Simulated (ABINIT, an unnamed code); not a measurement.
# A GW run on HgS (P3_221) in ABINIT, with inputs changed

What do changed inputs do to GW on HgS (P3_221)?

Calculated with ABINIT 10.8.3; PBE and many-body steps on it, plane waves.

## (1) The structure

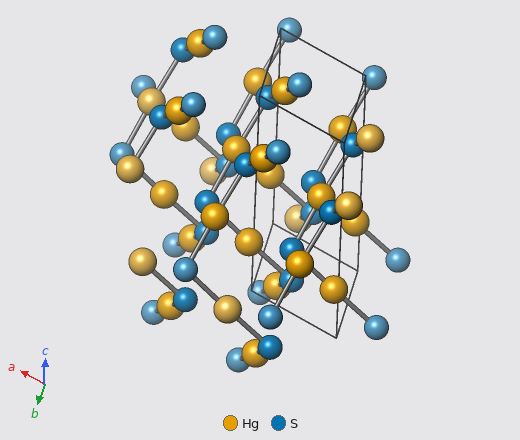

The starting structure, seen from a free direction (mercury orange, sulfur blue). 2×2×1 cells are drawn. Some periodic images of atoms are drawn too.

The cell and positions are those that the Materials Project relaxed with its own functionals (PBE, PBE+U or r2SCAN), kept fixed. Spin-orbit coupling is left out unless a step names it.

## (2) Screening, 3×3×2 mesh, 240 bands, screening to 141.5 eV

This step: ABINIT 10.8.3; RPA screening on PBE, plane waves, norm-conserving pseudopotentials.

The RPA dielectric matrix is built and inverted for each q.

Contents of run.abi:

```
acell 3*1.0 Angstrom
rprim 
  4.430708136521 0.000000000020 0.000000000000
  -2.215354068278 3.837105802972 0.000000000000
  0.000000000000 0.000000000000 9.745591000000
ntypat 2
znucl 80 16
natom 6
typat 1 1 1 2 2 2
xred 
  0.241550000000 -0.000000000000 0.666666666667
  0.758450000000 0.758450000000 -0.000000000000
  0.000000000000 0.241550000000 0.333333333333
  0.543488000000 -0.000000000000 0.166666666667
  0.456512000000 0.456512000000 0.500000000000
  0.000000000000 0.543488000000 0.833333333333
pp_dirpath "pseudos"
pseudos "Hg.upf, S.upf"
ecut 29
ngkpt 3 3 2
nshiftk 1
shiftk 0 0 0
kptopt 1
chksymbreak 0
istwfk *1
occopt 1
irdwfk 1
optdriver 3
nband 240
ecuteps 5.2
inclvkb 2
awtr 1
symchi 1
indata_prefix "in"
outdata_prefix "out"
tmpdata_prefix "tmp"
```

Command:

```sh
> OMP_NUM_THREADS=1 mpirun -n 16 abinit run.abi > log
```

Log:

```text
.Version 10.8.3 of ABINIT. v10.8.2 released Aug 2026.

 Symmetries : space group P3_2 2 1 (#154); Bravais hP (primitive hexag.)
[... echo of the input left out ...]
== DATASET  1 ==================================================================
-   mpi_nproc: 16, omp_nthreads: 1 (-1 if OMP is not activated)

--- !DatasetInfo
iteration_state: {dtset: 1, }
dimensions: {natom: 6, nkpt: 6, mband: 240, nsppol: 1, nspinor: 1, nspden: 1, mpw: 8400, }
cutoff_energies: {ecut:  29.0, pawecutdg:  -1.0, }
electrons: {nelect:   7.80000000E+01, charge:   0.00000000E+00, occopt:   1.00000000E+00, tsmear:   1.00000000E-02, }

 SCREENING: Calculation of the susceptibility and dielectric matrices

 Based on a program developped by R.W. Godby, V. Olevano, G. Onida, and L. Reining.
 Incorporated in ABINIT by V. Olevano, G.-M. Rignanese, and M. Torrent.
.Using double precision arithmetic ; gwpc =  8

[... cell and pseudopotentials left out ...]
--------------------------------------------------------------------------------

 ==== K-mesh for the wavefunctions ====
 Number of points in the irreducible wedge :     6
[... list of points left out ...]
 Together with  6 symmetry operations and time-reversal symmetry
 yields    18 points in the full Brillouin Zone.

 ==== Q-mesh for the screening function ====
 Number of points in the irreducible wedge :     6
[... list of points left out ...]
 Together with  6 symmetry operations and time-reversal symmetry
 yields    18 points in the full Brillouin Zone.

 setmesh: FFT mesh size selected  =    27x   27x   72
          total number of points  =        52488

 vcoul_init : cutoff-mode = AUXILIARY_FUNCTION
 q-points for optical limit:   1
     1)      0.000010    0.000020    0.000030

- screening: taking advantage of time-reversal symmetry
- Maximum band index for partially occupied states nbvw = 39
- Remaining bands to be divided among processors   nbcw = 201
- Number of bands treated by each node ~12

 Number of electrons calculated from density =   78.0000; Expected =   78.0000
 average of density, n =  0.069761
 r_s =    1.5070
 omega_plasma =   25.4778 [eV]

 calculating chi0 at frequencies [eV] :
  1    0.000000E+00    0.000000E+00
  2    0.000000E+00    2.547781E+01

--------------------------------------------------------------------------------
  q-point number  1        q = ( 0.000000, 0.000000, 0.000000) [r.l.u.]
--------------------------------------------------------------------------------
[... chi0 elements left out ...]
 For q-point:  0.000010 0.000020 0.000030
  dielectric constant =   6.3112
  dielectric constant without local fields =   7.7809

  Average fulfillment of the sum rule on Im[epsilon] for q-point    1 :     71.22  [%]
[... wings left out ...]
  q-point number  2        q = ( 0.333333, 0.000000, 0.000000) [r.l.u.]
--------------------------------------------------------------------------------
[... chi0 elements left out ...]
  Average fulfillment of the sum rule on Im[epsilon] for q-point    2 :     72.90  [%]

 [... 4 further q-points ...]
```

Elapsed: 2.3 min, on 16 MPI ranks of AMD EPYC 7R43, shared host; peak memory 7.4 GiB; 37 min of CPU time.

This step gave:

```yaml
eps_infinity_with_local_fields_on_this_mesh_along_the_program_s_q_direction: 6.311
the_same_without_local_fields: 7.781
plasma_frequency: 25.48 eV
plane_waves_in_the_screening_matrix: 649
```

Local fields lower ε∞ by 19 %. On a Γ-centred mesh this coarse the value itself is usually too large, while a short band sum pulls it down.

## (3) Base

The self-energy is evaluated for the states that the input lists, and the levels follow from it, in one-shot runs by the linearised quasiparticle equation.

This step: G0W0 on PBE, plane waves, norm-conserving pseudopotentials.

Changes to run.abi since step 2:

```diff
@@ -27,8 +27,17 @@
 irdwfk 1
-optdriver 3
+optdriver 4
 nband 240
+gwcalctyp 0
+ecutsigx 29
+symsigma 1
+nkptgw 2
+kptgw 
+  0.0000000000 0.0000000000 0.5000000000
+  0.0000000000 0.0000000000 0.0000000000
+bdgw 
+  38 41
+  38 42
 ecuteps 5.2
-inclvkb 2
-awtr 1
-symchi 1
+irdscr 1
+ppmodel 1
 indata_prefix "in"
```

Log:

```text
.Version 10.8.3 of ABINIT. v10.8.2 released Aug 2026.

 Symmetries : space group P3_2 2 1 (#154); Bravais hP (primitive hexag.)
[... echo of the input left out ...]
== DATASET  1 ==================================================================
-   mpi_nproc: 16, omp_nthreads: 1 (-1 if OMP is not activated)

--- !DatasetInfo
iteration_state: {dtset: 1, }
dimensions: {natom: 6, nkpt: 6, mband: 240, nsppol: 1, nspinor: 1, nspden: 1, mpw: 8400, }
cutoff_energies: {ecut:  29.0, pawecutdg:  -1.0, }
electrons: {nelect:   7.80000000E+01, charge:   0.00000000E+00, occopt:   1.00000000E+00, tsmear:   1.00000000E-02, }

 SIGMA: Calculation of the GW corrections

 Based on a program developped by R.W. Godby, V. Olevano, G. Onida, and L. Reining.
 Incorporated in ABINIT by V. Olevano, G.-M. Rignanese, and M. Torrent.
.Using double precision arithmetic ; gwpc =  8

[... cell and pseudopotentials left out ...]
--------------------------------------------------------------------------------

 ==== K-mesh for the wavefunctions ====
 Number of points in the irreducible wedge :     6
[... list of points left out ...]
 Together with  6 symmetry operations and time-reversal symmetry
 yields    18 points in the full Brillouin Zone.

 ==== Q-mesh for screening function ====
 Number of points in the irreducible wedge :     6
[... list of points left out ...]
 Together with  6 symmetry operations and time-reversal symmetry
 yields    18 points in the full Brillouin Zone.

 vcoul_init : cutoff-mode = AUXILIARY_FUNCTION
 q-points for optical limit:   1
     1)      0.000010    0.000020    0.000030
 setmesh: FFT mesh size selected  =    36x   36x   90
          total number of points  =       116640

 Number of electrons calculated from density =   78.0000; Expected =   78.0000
 average of density, n =  0.069761
 r_s =    1.5070
 omega_plasma =   25.4778 [eV]

 === KS Band Gaps ===
  >>>> For spin  1
   Minimum direct gap =   1.7008 [eV], located at k-point      :   0.0000  0.0000  0.0000
   Fundamental gap    =   1.6891 [eV], Top of valence bands at :   0.0000  0.0000  0.5000
                                       Bottom of conduction at :   0.0000  0.0000  0.0000
 SIGMA fundamental parameters:
 PLASMON POLE MODEL  1
 number of plane-waves for SigmaX                 8355
 number of plane-waves for SigmaC and W            649
 number of plane-waves for wavefunctions          8355
 number of bands                                   240
 number of independent spin polarizations            1
 number of spinorial components                      1
 number of k-points in IBZ                           6
 number of q-points in IBZ                           6
 number of symmetry operations                       6
 number of k-points in BZ                           18
 number of q-points in BZ                           18
 number of frequencies for dSigma/dE                 9
 frequency step for dSigma/dE [eV]                0.25
 number of omega for Sigma on real axis              0
 max omega for Sigma on real axis  [eV]           0.00
 zcut for avoiding poles [eV]                     0.10

 EPSILON^-1 parameters (SCR file):
 dimension of the eps^-1 matrix on file            649
 dimension of the eps^-1 matrix used               649
 number of plane-waves for wavefunctions          8355
 number of bands                                   240
 number of q-points in IBZ                           6
 number of frequencies                               2
 number of real frequencies                          1
 number of imag frequencies                          1

 matrix elements of self-energy operator (all in [eV])

 Perturbative Calculation

--- !SelfEnergy_ee
iteration_state: {dtset: 1, }
kpoint     : [   0.000,    0.000,    0.500, ]
spin       : 1
KS_gap     :    2.466
QP_gap     :    3.588
Delta_QP_KS:    1.123
data: !SigmaeeData |
     Band     E0 <VxcDFT>   SigX SigC(E0)      Z dSigC/dE  Sig(E)    E-E0       E
       38   3.615 -14.231 -17.161   2.359   0.780  -0.282 -14.677  -0.445   3.170
       39   3.615 -14.231 -17.161   2.359   0.780  -0.282 -14.677  -0.445   3.170
       40   6.081 -13.892 -10.137  -2.910   0.802  -0.248 -13.215   0.677   6.758
       41   6.081 -13.892 -10.137  -2.910   0.802  -0.248 -13.215   0.677   6.758

--- !SelfEnergy_ee
iteration_state: {dtset: 1, }
kpoint     : [   0.000,    0.000,    0.000, ]
spin       : 1
KS_gap     :    1.701
QP_gap     :    2.772
Delta_QP_KS:    1.071
data: !SigmaeeData |
     Band     E0 <VxcDFT>   SigX SigC(E0)      Z dSigC/dE  Sig(E)    E-E0       E
       38   3.603 -14.146 -17.065   2.351   0.780  -0.282 -14.589  -0.443   3.161
       39   3.603 -14.146 -17.065   2.351   0.780  -0.282 -14.589  -0.443   3.161
       40   5.304 -14.418 -11.225  -2.410   0.802  -0.246 -13.790   0.628   5.933
       41   7.061 -11.670  -7.643  -3.343   0.812  -0.231 -11.114   0.556   7.617
       42   7.061 -11.670  -7.643  -3.343   0.812  -0.231 -11.114   0.556   7.617

== END DATASET(S) ==============================================================
================================================================================

 -outvars: echo values of variables after computation  --------
           etotal      0.0000000000E+00
            nband         240
             nkpt           6
          spgroup         154
 [... the other variables as echoed above ...]

 Calculation completed.
```

Elapsed: 28 s, on 16 MPI ranks; peak memory 5.5 GiB.

Numbers from this step:

| Quantity | Value |
| --- | --- |
| G0W0 gap on the points computed | 2.763 eV |
| starting gap on the mesh | 1.689 eV |
| k of the valence top | 0, 0, 0.5 |
| k of the conduction bottom | 0, 0, 0 |
| Z at the valence top | 0.78 |
| Z at the conduction bottom | 0.802 |
| least direct G0W0 gap on the computed points | 2.772 eV |

The gap on the mesh goes from 1.69 eV to 2.76 eV, a correction of +1.07 eV.

## (4) Broadening of the poles

Changes to run.abi since step 3:

```diff
@@ -42,2 +42,3 @@
 ppmodel 1
+zcut 0.01 eV
 indata_prefix "in"
```

Log:

```text
.Version 10.8.3 of ABINIT. v10.8.2 released Aug 2026.

 Symmetries : space group P3_2 2 1 (#154); Bravais hP (primitive hexag.)
[... echo of the input left out ...]
== DATASET  1 ==================================================================
-   mpi_nproc: 16, omp_nthreads: 1 (-1 if OMP is not activated)

--- !DatasetInfo
iteration_state: {dtset: 1, }
dimensions: {natom: 6, nkpt: 6, mband: 240, nsppol: 1, nspinor: 1, nspden: 1, mpw: 8400, }
cutoff_energies: {ecut:  29.0, pawecutdg:  -1.0, }
electrons: {nelect:   7.80000000E+01, charge:   0.00000000E+00, occopt:   1.00000000E+00, tsmear:   1.00000000E-02, }

 SIGMA: Calculation of the GW corrections

 Based on a program developped by R.W. Godby, V. Olevano, G. Onida, and L. Reining.
 Incorporated in ABINIT by V. Olevano, G.-M. Rignanese, and M. Torrent.
.Using double precision arithmetic ; gwpc =  8

[... cell and pseudopotentials left out ...]
--------------------------------------------------------------------------------

 ==== K-mesh for the wavefunctions ====
 Number of points in the irreducible wedge :     6
[... list of points left out ...]
 Together with  6 symmetry operations and time-reversal symmetry
 yields    18 points in the full Brillouin Zone.

 ==== Q-mesh for screening function ====
 Number of points in the irreducible wedge :     6
[... list of points left out ...]
 Together with  6 symmetry operations and time-reversal symmetry
 yields    18 points in the full Brillouin Zone.

 vcoul_init : cutoff-mode = AUXILIARY_FUNCTION
 q-points for optical limit:   1
     1)      0.000010    0.000020    0.000030
 setmesh: FFT mesh size selected  =    36x   36x   90
          total number of points  =       116640

 Number of electrons calculated from density =   78.0000; Expected =   78.0000
[...]
number of omega for Sigma on real axis              0
 max omega for Sigma on real axis  [eV]           0.00
 zcut for avoiding poles [eV]                     0.01

 EPSILON^-1 parameters (SCR file):
 dimension of the eps^-1 matrix on file            649
 dimension of the eps^-1 matrix used               649
 number of plane-waves for wavefunctions          8355
 number of bands                                   240
 number of q-points in IBZ                           6
 number of frequencies                               2
 number of real frequencies                          1
 number of imag frequencies                          1

 matrix elements of self-energy operator (all in [eV])

 Perturbative Calculation

--- !SelfEnergy_ee
iteration_state: {dtset: 1, }
kpoint     : [   0.000,    0.000,    0.500, ]
spin       : 1
KS_gap     :    2.466
QP_gap     :    3.589
Delta_QP_KS:    1.123
data: !SigmaeeData |
     Band     E0 <VxcDFT>   SigX SigC(E0)      Z dSigC/dE  Sig(E)    E-E0       E
       38   3.615 -14.231 -17.161   2.359   0.780  -0.281 -14.677  -0.445   3.170
       39   3.615 -14.231 -17.161   2.359   0.780  -0.281 -14.677  -0.445   3.170
       40   6.081 -13.892 -10.137  -2.910   0.802  -0.248 -13.215   0.677   6.758
[...]
--- !SelfEnergy_ee
iteration_state: {dtset: 1, }
kpoint     : [   0.000,    0.000,    0.000, ]
spin       : 1
KS_gap     :    1.701
QP_gap     :    2.772
Delta_QP_KS:    1.071
data: !SigmaeeData |
     Band     E0 <VxcDFT>   SigX SigC(E0)      Z dSigC/dE  Sig(E)    E-E0       E
[...]
41   7.061 -11.670  -7.643  -3.343   0.812  -0.231 -11.114   0.556   7.617
       42   7.061 -11.670  -7.643  -3.343   0.812  -0.231 -11.114   0.556   7.617

== END DATASET(S) ==============================================================
================================================================================

 -outvars: echo values of variables after computation  --------
           etotal      0.0000000000E+00
            nband         240
             nkpt           6
          spgroup         154
 [... the other variables as echoed above ...]

 Calculation completed.
```

The job ended after 27 s (16 MPI ranks; peak memory 5.5 GiB).

Numbers from this step:

```
G0W0 gap on the points computed              : 2.763 eV
starting gap on the mesh                     : 1.689 eV
k of the valence top                         : 0, 0, 0.5
k of the conduction bottom                   : 0, 0, 0
Z at the valence top                         : 0.78
Z at the conduction bottom                   : 0.802
least direct G0W0 gap on the computed points : 2.772 eV
```

Against G0W0 in ABINIT (3×3×2 mesh, 240 bands, screening to 141.5 eV, Godby-Needs plasmon pole), the gap moves by +0.000 eV.

## (5) Unknown plasmon-pole model

Changes to run.abi since step 4:

```diff
@@ -41,4 +41,3 @@
 irdscr 1
-ppmodel 1
-zcut 0.01 eV
+ppmodel 7
 indata_prefix "in"
```

Log:

```text
.Version 10.8.3 of ABINIT. v10.8.2 released Aug 2026.

 Symmetries : space group P3_2 2 1 (#154); Bravais hP (primitive hexag.)
================================================================================
 Values of the parameters that define the memory need of the present run
     intxc =       0    ionmov =       0      iscf =       7    lmnmax =       7
     lnmax =       7     mgfft =      90  mpssoang =       4    mqgrid =    4465
     natom =       6  nloc_mem =       1    nspden =       1   nspinor =       1
    nsppol =       1      nsym =       6    n1xccc =    2501    ntypat =       2
    occopt =       1   xclevel =       2
-    mband =         240        mffmem =           1         mkmem =           1
       mpw =        8400          nfft =      182250          nkpt =           6
================================================================================
  Rough estimation (10% accuracy) of disk space for files :
================================================================================

--------------------------------------------------------------------------------
------------- Echo of variables that govern the present computation ------------
--------------------------------------------------------------------------------
 -outvars: echo values of preprocessed input variables --------
            acell      1.8897261259E+00  1.8897261259E+00  1.8897261259E+00 Bohr

             bdgw          38      41      38      42
      chksymbreak           0
             ecut      2.90000000E+01 Hartree
          ecuteps      5.20000000E+00 Hartree
         ecutsigx      2.90000000E+01 Hartree
          ecutwfn      2.90000000E+01 Hartree
-          fftalg         312
           irdscr           1
           irdwfk           1

[...]
--- l  ekb(1:nproj) -->
[...]
3    0.937191
 pspatm: atomic psp has been read  and splines computed

- S Generated using ONCVPSP code by D. R. Hamann
- 16.00000   6.00000  171031                  znucl, zion, pspdat
12 -101130 2 -1 1146                          pspcod,pspxc,lmax,lloc,mmax
     nproj     2     2     2     0
  pspatm : epsatm=    9.01821529
         --- l  ekb(1:nproj) -->
[...]
1    3.227080    0.887329
             2   -3.547662   -0.986524
 pspatm: atomic psp has been read  and splines computed

   9.24134713E+03                                ecore*ucvol(ha*bohr**3)
--------------------------------------------------------------------------------

 ==== K-mesh for the wavefunctions ====
 Number of points in the irreducible wedge :     6
 Reduced coordinates and weights :

     1)     0.00000000E+00  0.00000000E+00  0.00000000E+00       0.05556
     2)     3.33333333E-01  0.00000000E+00  0.00000000E+00       0.33333
     3)     3.33333333E-01  3.33333333E-01  0.00000000E+00       0.11111
[...]
Together with  6 symmetry operations and time-reversal symmetry
 yields    18 points in the full Brillouin Zone.

 ==== Q-mesh for screening function ====
 Number of points in the irreducible wedge :     6
 Reduced coordinates and weights :

[...]
5)     3.33333333E-01  0.00000000E+00  5.00000000E-01       0.33333
     6)     3.33333333E-01  3.33333333E-01  5.00000000E-01       0.11111

 Together with  6 symmetry operations and time-reversal symmetry
 yields    18 points in the full Brillouin Zone.

 vcoul_init : cutoff-mode = AUXILIARY_FUNCTION
 q-points for optical limit:   1
     1)      0.000010    0.000020    0.000030
 setmesh: FFT mesh size selected  =    36x   36x   90
          total number of points  =       116640

 Number of electrons calculated from density =   78.0000; Expected =   78.0000
 average of density, n =  0.069761
 r_s =    1.5070
 omega_plasma =   25.4778 [eV]

--- !BUG
message: |
    Wrong ppm%model: 7

--- !BUG
message: |
    Wrong ppm%model: 7

--- from the log ---
Wrong ppm%model: 7
```

Elapsed: 5.2 s, on 16 MPI ranks; peak memory 0.8 GiB.

The run stopped with an error after 5.2 s.

The program's words: Wrong ppm%model: 7

The fault put into this input: unknown plasmon-pole model.

## (6) Side by side

Times are wall times on 16 MPI ranks of AMD EPYC 7R43, shared host, good to a factor of about two. A run's time includes the screening step that it read.

| run | mesh | bands | screening cutoff (eV) | DFT gap (eV) | gap on the mesh (eV) | direct (eV) | ε∞ used | time |
| --- | --- | --- | --- | --- | --- | --- | --- | --- |
| base | 3×3×2 | 240 | 141.5 | 1.689 | 2.763 | 2.772 | 6.31 | 2.8 min |
| broadening of the poles | 3×3×2 | 240 | 141.5 | 1.689 | 2.763 | 2.772 | 6.31 | 2.8 min |

## (7) Outcome

```json
{
  "base": "2.763 eV",
  "broadening of the poles": "2.763 eV",
  "known limits": "not at the basis limit; no spin-orbit coupling; coarse k mesh"
}
```

In words: Broadening of the poles: no change against base (keys changed: zcut). Bands and cutoff are finite, so the gap is not at the basis limit. The miss can reach some tenths of an eV and take either sign; the mesh is an error of its own. In the G0W0 runs levels were corrected at 2 k points alone, so a gap called «on the mesh» is the least over those, and an edge elsewhere would be missed. The 3×3×2 mesh is coarse for this cell, which bears on the long-range parts of exchange and screening. The many-body steps are scalar-relativistic: spin-orbit coupling is not in them.

[Paths, hosts, dates, memory and timing lines, banners, echoed tables and standing remarks are left out of the program output.]

[Logs are printed without paths, hosts, clocks, repeated set-up lines and the standing remarks that a program may print on its own settings, such as how far it seeks lower states.]

[Runs of the session that timed out or met a known fault of the program may be left out.]

[Hosts, paths, dates, database ids (printed as entryN), source tags and the programs' standing remarks are cut or masked in the printed files.]

[G0W0 gaps are taken among the corrected bands and points alone; a level outside them can change the order at an edge.]

[Where the unnamed code stands beside ABINIT at settings called matched, ABINIT's density can come from a denser mesh and the files from another edition; pairs whose starting gaps differed by over 0.03 eV were left out, so agreement reads better than it is.]
